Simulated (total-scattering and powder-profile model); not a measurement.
# Ni: G(r) from the crystal structure

Nickel in the cubic space group Fm3̄m, with a = 3.524 Å. The reduced pair distribution function G(r) below was computed from this structure for X-rays, with data up to Q = 22 Å⁻¹.

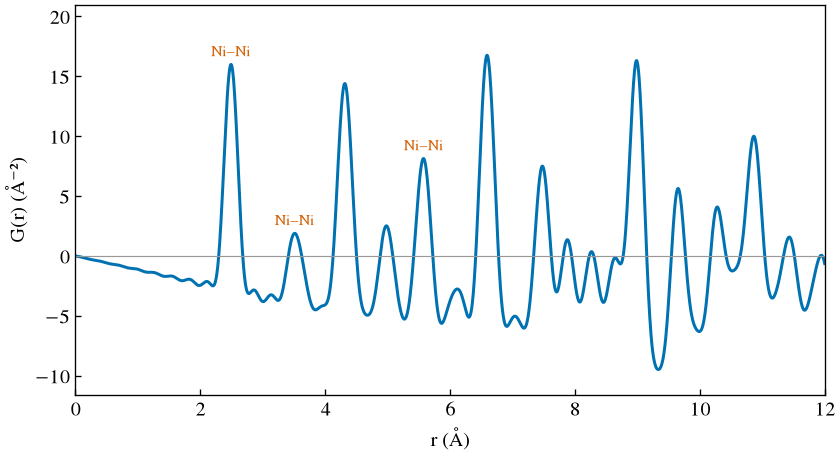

Ni–Ni pairs make the first peak, at 2.49 Å. In the structure Ni has 12 Ni neighbours at 2.49 Å. Next come Ni–Ni pairs at 3.52 Å. Below the first distance there are no pairs, so G(r) falls along −4πρ₀r, here with ρ₀ = 0.091 atoms/Å³; the ripples on that line and between the peaks come from the cut at Q = 22 Å⁻¹.
